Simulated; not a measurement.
# H$_{2}$: geometry relaxation

- system: H$_{2}$
- method: RKS PBE0-D4/def2-TZVP

Figures and captions count atoms from 1; the log counts them from 0 in places.

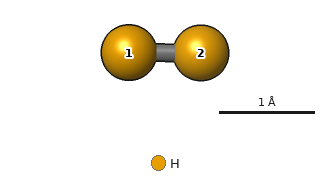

Figure 1. The input geometry (ball-and-stick view, seen on its broad side; atoms are numbered from 1 in the order of the input). Bond lengths as drawn: H–H 0.76 Å.

## The input
```yaml
crystal:
  periodic: [false, false, false]
  atoms:
    - {symbol: H, position_ang: [0.057885, -0.022836, 1.365920]}
    - {symbol: H, position_ang: [0.025522, -0.010076, 0.606296]}
basis:
  gaussian: {orbitals: def2-TZVP}
hamiltonian: {xc: pbe0, dispersion: d4}
relax: {f_tol: 0.005, max_steps: 200}
```

Launched with:
```bash
dft run in.yaml --threads 2 --pin off --events-out ev --progress --plain --max-ram 5222MiB
```

## Output
```
Functional definition: PBE0
  name "PBE0"
  cite "Adamo & Barone, J. Chem. Phys. 110, 6158 (1999) doi:10.1063/1.478522"
  cite "Perdew, Burke & Ernzerhof, Phys. Rev. Lett. 77, 3865 (1996) doi:10.1103/PhysRevLett.77.3865"
  parent pbe
  parameter a = 0.25
  parameter kappa = 0.804
  parameter beta = 0.06672455060314922
  exchange = (1 - a)*pbe_x(kappa = kappa, mu = beta*pi^2/3) + a*exact_x
  correlation = pbe_c(beta = beta)
88 factors; their error is unknown
mean field evaluation 1: about -31.7048 eV, gradient 4.9e0 eV
mean field evaluation 2: about -31.7851 eV, gradient 7.1e-1 eV
mean field evaluation 4: about -31.7851 eV, gradient 5.7e-2 eV
mean field evaluation 8: about -31.7851 eV, gradient 1.6e-5 eV
mean field -31.78506145 eV, -1.1680794636 hartree, gradient 1.6e-5 eV, S^2 0.000000; 0 other end points of the search recorded, 0 dependent functions left out
the calculation of the forces begins
reference -31.78507741 eV, -1.1680800501 hartree; 1, 1 occupied and 11, 11 virtual orbitals, 88 factors
relax step   1: F+E_penalty+E_count = -31.78667433 eV  Δ(F+E_penalty+E_count) = +0.000e0 eV  max|allowed force component| = 4.933e-1 eV/Å  Δτ_max = 0.0000 Å  (15 SCF iters, accepted)
these checks for a lower state are left out or cut short: starts, cluster_reference, orbital_swaps, neighbouring_geometries, increment
88 factors; their error is unknown
mean field evaluation 16: about -31.7887 eV, gradient 8.2e-6 eV
mean field -31.78865269 eV, -1.1682114394 hartree, gradient 8.2e-6 eV, S^2 0.000000; 0 other end points of the search recorded, 0 dependent functions left out
the calculation of the forces begins
reference -31.78866856 eV, -1.1682120223 hartree; 1, 1 occupied and 11, 11 virtual orbitals, 88 factors
relax step   2: F+E_penalty+E_count = -31.79025921 eV  Δ(F+E_penalty+E_count) = -3.585e-3 eV  max|allowed force component| = 2.520e-3 eV/Å  Δτ_max = 0.0072 Å  (18 SCF iters, accepted)
88 factors; their error is unknown
mean field -31.78865269 eV, -1.1682114394 hartree, gradient 8.2e-6 eV, S^2 0.000000; 1 other end points of the search recorded, 0 dependent functions left out
the calculation of the forces begins
reference -31.78866856 eV, -1.1682120223 hartree; 1, 1 occupied and 11, 11 virtual orbitals, 88 factors
Total energy: -31.79027507 eV, -1.1682710607 hartree
Atom 0 at     0.057579    -0.022715     1.358741 Å, force     0.000107    -0.000042     0.002520 eV/Å
Atom 1 at     0.025828    -0.010197     0.613475 Å, force    -0.000107     0.000042    -0.002520 eV/Å
Dipole moment:     0.000000    -0.000000     0.000000 e Å
```

## Trajectory as extended XYZ (Å, eV, eV/Å), 2 frames, from step=1 to step=2
```
2
Properties=species:S:1:pos:R:3:forces:R:3 step=1 energy=-31.78667
H     0.0579   -0.0228    1.3659   -0.0210   0.0083  -0.4933
H     0.0255   -0.0101    0.6063    0.0210  -0.0083   0.4933
2
Properties=species:S:1:pos:R:3:forces:R:3 step=2 energy=-31.79026
H     0.0576   -0.0227    1.3587    0.0001   0.0000   0.0025
H     0.0258   -0.0102    0.6135   -0.0001   0.0000  -0.0025
```

## Key numbers

- outcome: converged
- total energy: −31.7903 eV
- mean-field energy: −31.7887 eV
- dispersion energy: −0.0016 eV
- SCF solution under orbital rotations: stable
- largest force (length of the vector) at the end: 0.003 eV/Å
- dipole moment: 0.00 D
- hardware: 2 CPU threads, shared host
- peak memory: 0.19 GiB

Cost: the PBE0-D4/def2-TZVP relaxation behind this (2 atoms in its input) took 0.15 s of wall time on 2 threads (processor not recorded). The program was a development build.
